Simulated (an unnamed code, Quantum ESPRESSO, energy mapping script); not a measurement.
## NiI2: J from the energies of magnetic orders

Wanted: the magnetic order of NiI2, its couplings and an estimate of its ordering temperature, by PBE+U (6.6 eV), QE, GBRV.

Method: PBE with U = 6.6 eV on Ni d, ortho-atomic projectors; plane waves, U on orthogonalised atomic orbitals unless named otherwise, collinear spin, no spin–orbit coupling, in Quantum ESPRESSO 7.5.

The database entry behind the starting cell differs from later determinations by our own check (an axis about 0.9 % short against later determinations), so it need not match the best structure at ambient conditions.

### Step 1. The structure

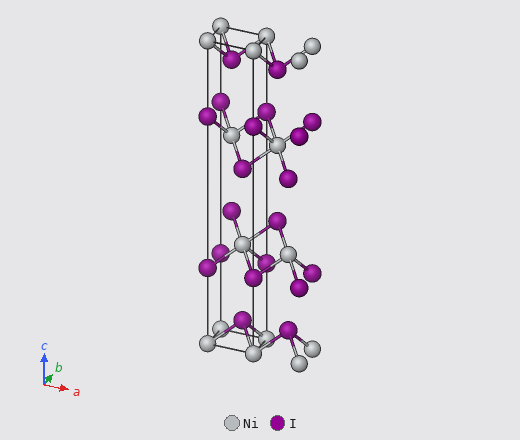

Start, viewed slightly off an axis; nickel light grey, iodine purple. 2×1×1 cells are drawn. This picture shows the conventional cell, with its axes. Bonds to atoms that aren't drawn are left out. Some periodic images of atoms are drawn too.

The U corrects the self-interaction that lets semilocal functionals spread d and f electrons too far. Its value here is typed, not computed. These runs use Quantum ESPRESSO.

### Step 2. Which atoms carry moments

One run in the crystal's own cell, under PBE with U = 4.8 eV on Ni d, ortho-atomic projectors, Quantum ESPRESSO with GBRV potentials, shows which elements keep a moment. Transition or f elements with 0.3 μB or more enter the spin model; moments induced on other atoms do not.

Input file pw.in:

```
&control
  calculation = 'scf'
  prefix = 'pw'
  outdir = './tmp/'
  pseudo_dir = './pseudo/'
  verbosity = 'low'
/
&system
  ibrav = 0
  nat = 3
  ntyp = 2
  ecutwfc = 45
  ecutrho = 360
  nbnd = 26
  occupations = 'smearing'
  smearing = 'fd'
  degauss = 0.00367493
  nspin = 2
  starting_magnetization(1) = 0.1111
/
&electrons
  conv_thr = 7.5e-09
  electron_maxstep = 120
  mixing_beta = 0.3
  mixing_mode = 'plain'
/
ATOMIC_SPECIES
  Ni 58.6934 Ni.upf
  I 126.9045 I.upf
CELL_PARAMETERS angstrom
  1.94600000 1.12352362 6.54466667
  -1.94600000 1.12352362 6.54466667
  0.00000000 -2.24704725 6.54466667
ATOMIC_POSITIONS crystal
  Ni 0.00000000 0.00000000 0.00000000
  I 0.25000000 0.25000000 0.25000000
  I 0.75000000 0.75000000 0.75000000
K_POINTS automatic
  7 7 7 0 0 0
HUBBARD {ortho-atomic}
U Ni-3d 4.8
```

Command:

```bash
OMP_NUM_THREADS=1 mpirun -n 4 pw.x -nk 4 -in pw.in > pw.out
```

Log:

```text
Program PWSCF v.7.5 starts
[...]
unit-cell volume          =     579.3759 (a.u.)^3
     number of atoms/cell      =            3
[...]
number of electrons       =        32.00
     number of Kohn-Sham states=           26
     kinetic-energy cutoff     =      45.0000  Ry
     charge density cutoff     =     360.0000  Ry
     scf convergence threshold =      7.5E-09
[...]
Exchange-correlation= SLA  PW   PBE  PBE
[...]
Hubbard projectors: ortho-atomic
     Hubbard parameters of DFT+U (Dudarev formulation) in eV:
[...]
atomic species   magnetization
[...]
12 Sym. Ops., with inversion, found
[...]
number of k points=    44  Fermi-Dirac smearing, width (Ry)=  0.0037
[...]
Number of occupied Hubbard levels =    8.0000
     Atomic wfc used for Hubbard projectors are orthogonalized
[...]
iteration #  1     ecut=    45.00 Ry     beta= 0.30
[...]
Number of occupied Hubbard levels =    3.4237
     total energy              =    -464.31998016 Ry
     estimated scf accuracy    <      28.33099059 Ry
     total magnetization       =     2.79 Bohr mag/cell
     absolute magnetization    =     2.88 Bohr mag/cell
     iteration #  2     ecut=    45.00 Ry     beta= 0.30
[...]
total energy              =    -473.38213073 Ry
     estimated scf accuracy    <      21.22957262 Ry
     total magnetization       =     0.12 Bohr mag/cell
     absolute magnetization    =     0.21 Bohr mag/cell
     iteration #  3     ecut=    45.00 Ry     beta= 0.30
[...]
total energy              =    -473.73195616 Ry
     estimated scf accuracy    <       4.57980957 Ry
     total magnetization       =     0.35 Bohr mag/cell
     absolute magnetization    =     0.35 Bohr mag/cell
[...]
total energy              =    -474.49851038 Ry
[...]
iteration # 17     ecut=    45.00 Ry     beta= 0.30
[...]
total energy              =    -474.49851044 Ry
     estimated scf accuracy    <          9.3E-09 Ry
     total magnetization       =     2.00 Bohr mag/cell
     absolute magnetization    =     2.06 Bohr mag/cell
     iteration # 18     ecut=    45.00 Ry     beta= 0.30
[...]
Magnetic moment per site  (integrated on atomic sphere of radius R)
     atom   1 (R=0.166)  charge= 16.8459  magn=  1.4899
     atom   2 (R=0.166)  charge=  4.2646  magn=  0.1667
     atom   3 (R=0.166)  charge=  4.2646  magn=  0.1667
[...]
k =-0.2540-0.4399 0.1510 (  2946 PWs)   bands (ev):
[...]
k =-0.2540-0.7332 0.2014 (  2949 PWs)   bands (ev):
[...]
k =-0.2540 1.0265-0.1007 (  2963 PWs)   bands (ev):
[...]
k =-0.2540 0.7332-0.0503 (  2951 PWs)   bands (ev):
[...]
k =-0.2540 0.4399 0.0000 (  2950 PWs)   bands (ev):
[...]
k =-0.5080 1.1731-0.0503 (  2958 PWs)   bands (ev):
[...]
k =-0.5080 0.8798 0.0000 (  2974 PWs)   bands (ev):
[...]
k =-0.7620 1.3198 0.0000 (  2952 PWs)   bands (ev):
[...]
k = 0.0000 0.0000 0.1510 (  2949 PWs)   bands (ev):
[...]
[... cut ...]
[...]
------ SPIN DOWN ----------
          k = 0.0000 0.0000 0.0000 (  2931 PWs)   bands (ev):
[...]
k =-0.5080 1.1731-0.0503 (  2958 PWs)   bands (ev):
[...]
k = 0.0000 0.0000 0.1510 (  2949 PWs)   bands (ev):
[...]
k = 0.0000-0.5866 0.2517 (  2951 PWs)   bands (ev):
[...]
k =-0.0000 1.1731-0.0503 (  2963 PWs)   bands (ev):
[...]
k = 1.0160 0.5866-0.2517 (  2955 PWs)   bands (ev):
[...]
k = 1.0160 0.2933-0.2014 (  2958 PWs)   bands (ev):
[...]
k = 0.7620 0.4399-0.1510 (  2952 PWs)   bands (ev):
[...]
k = 0.0000 0.0000 0.3021 (  2954 PWs)   bands (ev):
[...]
k = 0.0000-0.2933 0.3524 (  2960 PWs)   bands (ev):
[...]
k =-0.2540-0.1466 0.4028 (  2957 PWs)   bands (ev):
[...]
k =-0.2540 1.3198 0.1510 (  2951 PWs)   bands (ev):
[...]
k = 1.2699 0.7332-0.2014 (  2951 PWs)   bands (ev):
[...]
k =-0.0000-0.0000 0.4531 (  2948 PWs)   bands (ev):
[...]
15.5276  16.8318
          k =-0.0000 1.7597 0.1510 (  2951 PWs)   bands (ev):
[...]
2.4409   3.2039   3.6798   4.7890   4.8236   5.2928   5.6509   7.4529
     7.8625  11.3809  12.3246  13.2937  13.5672  13.8116  14.3440  14.7326
    16.0808  16.5946
     the Fermi energy is     6.7092 ev
!    total energy              =    -474.49851046 Ry
     estimated scf accuracy    <          2.8E-10 Ry
     smearing contrib. (-TS)   =      -0.00000064 Ry
     internal energy E=F+TS    =    -474.49850981 Ry
     The total energy is F=E-TS. E is the sum of the following terms:
     one-electron contribution =    -377.40176978 Ry
     hartree contribution      =     200.19882313 Ry
     xc contribution           =    -132.39683876 Ry
     ewald contribution        =    -164.98006614 Ry
     Hubbard energy            =       0.08134174 Ry
     total magnetization       =     2.00 Bohr mag/cell
     absolute magnetization    =     2.06 Bohr mag/cell
     convergence has been achieved in  18 iterations
=------------------------------------------------------------------------------=
   JOB DONE.
=------------------------------------------------------------------------------=
```

It took 74 s on 4 MPI ranks of Intel Xeon 6975P-C (Granite Rapids), shared host; peak memory 0.84 GiB.

Spin moment in the sphere by atom:

```csv
atom,spin moment in the sphere (μB)
Ni1,1.49
I2,0.17
I3,0.17
```

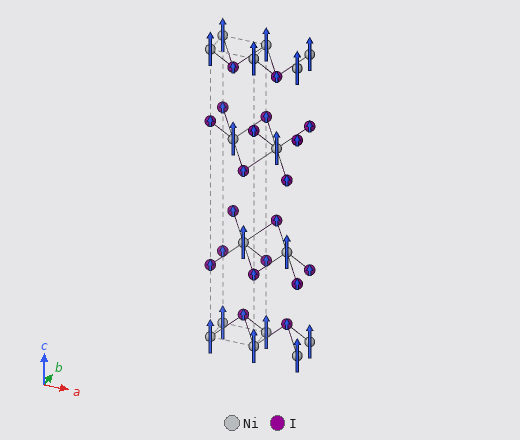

Spin moment in the sphere as arrows, the longest 1.49 μB. Up and down stand for the sign. Arrows give size and sign along the axis of quantisation, drawn up and down the page. Each arrow also spans its atom, so small moments look longer than they are. Bonds to atoms that aren't drawn are left out. 2×1×1 conventional cells are drawn. Some periodic images of atoms are drawn too.

The run ends ferromagnetic; Ni carries the moments.

### Step 3. Order 1: parallel, cell A of 6 atoms

The parallel order is the zero of energy for this cell and mesh.

The potential files are GBRV's for PBE; pw.x takes the functional from them.

Input file pw.in:

```
&control
  calculation = 'scf'
  prefix = 'pw'
  outdir = './tmp/'
  pseudo_dir = './pseudo/'
  verbosity = 'low'
/
&system
  ibrav = 0
  nat = 6
  ntyp = 2
  ecutwfc = 45
  ecutrho = 360
  nbnd = 47
  occupations = 'smearing'
  smearing = 'fd'
  degauss = 0.00367493
  nspin = 2
  starting_magnetization(1) = 0.1111
/
&electrons
  conv_thr = 1.5e-08
  electron_maxstep = 120
  mixing_beta = 0.3
  mixing_mode = 'plain'
/
ATOMIC_SPECIES
  Ni 58.6934 Ni.upf
  I 126.9045 I.upf
CELL_PARAMETERS angstrom
  -1.94600000 3.37057087 0.00000000
  -5.83800000 -3.37057087 0.00000000
  1.94600000 1.12352362 6.54466667
ATOMIC_POSITIONS crystal
  Ni 0.50000000 0.50000000 0.00000000
  Ni 0.00000000 0.00000000 0.00000000
  I 0.50000000 0.75000000 0.75000000
  I 0.00000000 0.25000000 0.75000000
  I 0.50000000 0.25000000 0.25000000
  I 0.00000000 0.75000000 0.25000000
K_POINTS automatic
  6 4 4 0 0 0
HUBBARD {ortho-atomic}
U Ni-3d 6.6
```

Log:

```text
[banner, memory and clock lines left out]
Program PWSCF v.7.5 starts
[...]
unit-cell volume          =    1158.7518 (a.u.)^3
     number of atoms/cell      =            6
[...]
number of electrons       =        64.00
     number of Kohn-Sham states=           47
     kinetic-energy cutoff     =      45.0000  Ry
     charge density cutoff     =     360.0000  Ry
     scf convergence threshold =      1.5E-08
[...]
Exchange-correlation= SLA  PW   PBE  PBE
[...]
Hubbard projectors: ortho-atomic
     Hubbard parameters of DFT+U (Dudarev formulation) in eV:
[...]
atomic species   magnetization
[...]
4 Sym. Ops., with inversion, found
[...]
number of k points=    40  Fermi-Dirac smearing, width (Ry)=  0.0037
[...]
Number of occupied Hubbard levels =   16.0000
     Atomic wfc used for Hubbard projectors are orthogonalized
[...]
iteration #  1     ecut=    45.00 Ry     beta= 0.30
[...]
Number of occupied Hubbard levels =    8.2101
     total energy              =    -932.92131467 Ry
     estimated scf accuracy    <      47.01122190 Ry
     total magnetization       =     6.84 Bohr mag/cell
     absolute magnetization    =     7.13 Bohr mag/cell
     iteration #  2     ecut=    45.00 Ry     beta= 0.30
[...]
total energy              =    -946.33142798 Ry
     estimated scf accuracy    <      34.99429338 Ry
     total magnetization       =     0.18 Bohr mag/cell
     absolute magnetization    =     0.44 Bohr mag/cell
     iteration #  3     ecut=    45.00 Ry     beta= 0.30
[...]
total energy              =    -947.59855187 Ry
     estimated scf accuracy    <       6.18573651 Ry
     total magnetization       =     1.47 Bohr mag/cell
     absolute magnetization    =     1.48 Bohr mag/cell
     iteration #  4     ecut=    45.00 Ry     beta= 0.30
[...]
total energy              =    -948.49476086 Ry
     estimated scf accuracy    <       1.42973472 Ry
     total magnetization       =     4.00 Bohr mag/cell
     absolute magnetization    =     4.22 Bohr mag/cell
     iteration #  5     ecut=    45.00 Ry     beta= 0.30
[...]
total energy              =    -948.91854032 Ry
     estimated scf accuracy    <       0.32184729 Ry
     total magnetization       =     4.00 Bohr mag/cell
     absolute magnetization    =     4.07 Bohr mag/cell
     iteration #  6     ecut=    45.00 Ry     beta= 0.30
[...]
total energy              =    -948.92589769 Ry
     estimated scf accuracy    <       0.05474604 Ry
     total magnetization       =     4.00 Bohr mag/cell
     absolute magnetization    =     4.10 Bohr mag/cell
     iteration #  7     ecut=    45.00 Ry     beta= 0.30
[...]
total energy              =    -948.93967001 Ry
     estimated scf accuracy    <       0.01151873 Ry
     total magnetization       =     4.00 Bohr mag/cell
     absolute magnetization    =     4.12 Bohr mag/cell
     iteration #  8     ecut=    45.00 Ry     beta= 0.30
[...]
total energy              =    -948.94006428 Ry
     estimated scf accuracy    <       0.01117454 Ry
     total magnetization       =     4.00 Bohr mag/cell
     absolute magnetization    =     4.13 Bohr mag/cell
     iteration #  9     ecut=    45.00 Ry     beta= 0.30
[...]
total energy              =    -948.93998508 Ry
     estimated scf accuracy    <       0.00521665 Ry
     total magnetization       =     4.00 Bohr mag/cell
     absolute magnetization    =     4.12 Bohr mag/cell
     iteration # 10     ecut=    45.00 Ry     beta= 0.30
[...]
total energy              =    -948.94003613 Ry
     estimated scf accuracy    <       0.00148362 Ry
     total magnetization       =     4.00 Bohr mag/cell
     absolute magnetization    =     4.12 Bohr mag/cell
[...]
total energy              =    -948.94037521 Ry
[...]
total energy              =    -948.94039094 Ry
[...]
total energy              =    -948.94039815 Ry
[...]
iteration # 14     ecut=    45.00 Ry     beta= 0.30
[...]
total energy              =    -948.94039745 Ry
     estimated scf accuracy    <       0.00000338 Ry
     total magnetization       =     4.00 Bohr mag/cell
     absolute magnetization    =     4.11 Bohr mag/cell
     iteration # 15     ecut=    45.00 Ry     beta= 0.30
[...]
total energy              =    -948.94040216 Ry
     estimated scf accuracy    <       0.00000264 Ry
     total magnetization       =     4.00 Bohr mag/cell
     absolute magnetization    =     4.11 Bohr mag/cell
     iteration # 16     ecut=    45.00 Ry     beta= 0.30
[...]
total energy              =    -948.94040310 Ry
     estimated scf accuracy    <       0.00000028 Ry
[...]
-0.000  0.458  0.000  0.000  0.360
      -0.000  0.000  0.458  0.359  0.000
       0.000  0.000  0.359  0.746 -0.000
       0.000  0.360  0.000 -0.000  0.746
     Number of occupied Hubbard levels =   16.7475
 ------ SPIN UP ------------
          k = 0.0000 0.0000 0.0000 (  5887 PWs)   bands (ev):
   -98.8819 -98.8818 -59.3032 -59.3031 -59.2212 -59.2208 -59.2207 -59.2207
    -7.0526  -6.0259  -5.9280  -5.8064  -0.8884  -0.8875  -0.8548  -0.5290
    -0.2443  -0.2305   0.0434   0.0463   0.0469   0.1827   1.4948   1.5926
     1.9140   4.1522   4.2977   5.8270   5.8889   5.9385   5.9920   5.9921
     6.0587   6.0589   8.4460   9.8898  10.9566  10.9956  11.5349  12.7579
    12.7582  12.7776  12.9758  14.5995  15.0519  15.0522  15.4837
          k = 0.0000 0.0000 0.1487 (  5909 PWs)   bands (ev):
   -98.8819 -98.8818 -59.3032 -59.3031 -59.2212 -59.2208 -59.2207 -59.2207
    -6.9483  -6.1846  -5.9268  -5.8130  -0.8875  -0.8866  -0.8569  -0.5747
    -0.2104  -0.1923   0.0463   0.0469   0.0521   0.1825   1.6295   2.0007
     2.1089   3.8655   4.4192   4.9040   5.2923   5.7334   5.8588   5.8590
     6.1871   6.1873   8.9539  10.6572  11.1183  11.4757  12.0292  12.4157
    12.8820  12.8823  13.4614  14.2000  15.2244  15.2247  15.5784
          k =-0.0000 0.0000-0.2973 (  5902 PWs)   bands (ev):
[...]
13.1142  13.1208  14.1430  14.2460  14.9171  15.2821  15.3078
          k =-0.1250-0.0722 0.0496 (  5875 PWs)   bands (ev):
[...]
13.0611  13.1925  13.2155  14.3584  14.8589  15.2901  15.5871
          k =-0.1250-0.0722 0.1982 (  5910 PWs)   bands (ev):
[...]
13.2951  13.3312  13.8583  13.9995  14.3993  14.8270  15.2892
          k =-0.1250-0.0722-0.2478 (  5911 PWs)   bands (ev):
[...]
13.2534  13.6189  13.6208  14.0336  14.3491  14.7721  15.3531
          k =-0.1250-0.0722-0.0991 (  5890 PWs)   bands (ev):
[...]
12.6506  13.1486  13.3155  13.7856  15.0980  15.3367  15.5621
          k = 0.2500 0.1443-0.0991 (  5872 PWs)   bands (ev):
[...]
13.6006  13.6006  13.9031  13.9031  15.0412  15.0412  15.7735
          k = 0.2500 0.1443 0.0496 (  5903 PWs)   bands (ev):
[...]
13.2709  13.4594  13.5647  13.8838  14.6155  14.9091  15.8078
          k = 0.2500 0.1443-0.3965 (  5910 PWs)   bands (ev):
[...]
[... cut ...]
    13.3047  13.3261  13.9137  13.9207  14.0027  14.6304  15.0618
          k =-0.2083 0.0722 0.0496 (  5888 PWs)   bands (ev):
[...]
k =-0.2083 0.0722 0.1982 (  5909 PWs)   bands (ev):
[...]
k =-0.2083 0.0722-0.2478 (  5907 PWs)   bands (ev):
[...]
k =-0.2083 0.0722-0.0991 (  5892 PWs)   bands (ev):
[...]
k = 0.1667 0.2887-0.0991 (  5890 PWs)   bands (ev):
[...]
k = 0.1667 0.2887 0.0496 (  5899 PWs)   bands (ev):
[...]
k = 0.1667 0.2887-0.3965 (  5894 PWs)   bands (ev):
[...]
k =-0.1667 0.2887 0.0000 (  5910 PWs)   bands (ev):
[...]
k =-0.1667 0.2887 0.1487 (  5902 PWs)   bands (ev):
[...]
k =-0.1667 0.2887-0.2973 (  5912 PWs)   bands (ev):
[...]
k =-0.2917 0.2165 0.0496 (  5924 PWs)   bands (ev):
[...]
k =-0.2917 0.2165 0.1982 (  5908 PWs)   bands (ev):
[...]
k =-0.2917 0.2165-0.2478 (  5919 PWs)   bands (ev):
[...]
k =-0.2917 0.2165-0.0991 (  5905 PWs)   bands (ev):
[...]
k = 0.0833 0.4330-0.0991 (  5908 PWs)   bands (ev):
[...]
k = 0.0833 0.4330 0.0496 (  5919 PWs)   bands (ev):
[...]
k = 0.0833 0.4330-0.3965 (  5920 PWs)   bands (ev):
[...]
k = 0.2500-0.4330-0.0000 (  5916 PWs)   bands (ev):
[...]
k = 0.2500-0.4330 0.1487 (  5918 PWs)   bands (ev):
[...]
k = 0.2500-0.4330-0.2973 (  5912 PWs)   bands (ev):
[...]
k = 0.1250-0.5052 0.0496 (  5908 PWs)   bands (ev):
[...]
k = 0.1250-0.5052 0.1982 (  5916 PWs)   bands (ev):
[...]
k = 0.1250-0.5052-0.2478 (  5910 PWs)   bands (ev):
[...]
12.6523  12.6523  13.5975  13.5976  16.6356  16.6357  17.5291
          k = 0.1250-0.5052-0.0991 (  5906 PWs)   bands (ev):
[...]
12.8180  12.8180  13.4092  13.4092  16.3182  16.3182  16.7938
          k = 0.5000-0.2887-0.0991 (  5896 PWs)   bands (ev):
[...]
13.2994  13.2994  14.3027  14.3027  15.0276  15.0276  16.0859
          k = 0.5000-0.2887 0.0496 (  5910 PWs)   bands (ev):
[...]
12.5688  12.5688  13.6179  13.6179  16.4187  16.4187  17.3463
          k = 0.5000-0.2887-0.3965 (  5912 PWs)   bands (ev):
   -96.7553 -96.7552 -57.2025 -57.2024 -57.1773 -57.1772 -57.1769 -57.1769
    -5.7905  -5.7905  -5.5152  -5.5152   0.5798   0.5798   1.1462   1.1463
     1.3591   1.3592   2.0242   2.0242   2.0311   2.0311   4.2826   4.2826
     4.4321   4.4321   4.9079   4.9079   4.9479   4.9479   8.1012   8.1013
     8.2040   8.2041   8.7512   8.7512  11.0436  11.0436  11.7056  11.7056
    12.9282  12.9282  13.1198  13.1198  15.6967  15.6967  19.1583
     the Fermi energy is     6.8733 ev
!    total energy              =    -948.94040371 Ry
     estimated scf accuracy    <       0.00000001 Ry
     smearing contrib. (-TS)   =      -0.00000004 Ry
     internal energy E=F+TS    =    -948.94040368 Ry
     The total energy is F=E-TS. E is the sum of the following terms:
     one-electron contribution =    -753.80826243 Ry
     hartree contribution      =     399.42433232 Ry
     xc contribution           =    -264.78694774 Ry
     ewald contribution        =    -329.96013228 Ry
     Hubbard energy            =       0.19060646 Ry
     total magnetization       =     4.00 Bohr mag/cell
     absolute magnetization    =     4.11 Bohr mag/cell
     convergence has been achieved in  18 iterations
```

It took 2 min on 4 MPI ranks; peak memory 1.4 GiB.

Spin moment in the sphere by atom:

```
atom  spin moment in the sphere (μB)
 Ni1                            1.59
 Ni2                            1.59
  I3                            0.13
  I4                            0.13
  I5                            0.13
  I6                            0.13
```

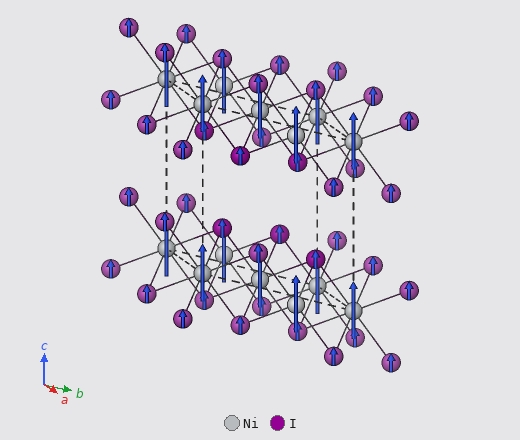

Spin moment in the sphere as arrows, the longest 1.59 μB. Up and down stand for the sign. Arrows give size and sign along the axis of quantisation, drawn up and down the page. Each arrow also spans its atom, so small moments look longer than they are. Some periodic images of atoms are drawn too.

The run ends ferromagnetic.

(Continued in part 2 of 3.)

[Logs and program files are shortened in this print: banners, set-up blocks, solver, clock and traceback lines can be left out without a mark of their own.]

[Logs are printed without paths, hosts, clocks, repeated set-up lines and the standing remarks that a program may print on its own settings, such as how far it seeks lower states.]

[Hosts, paths, dates, database ids (printed as entryN), source tags and the programs' standing remarks are cut or masked in the printed files.]

[Where a cell is said to come from a database of computed structures, the database is the Materials Project.]
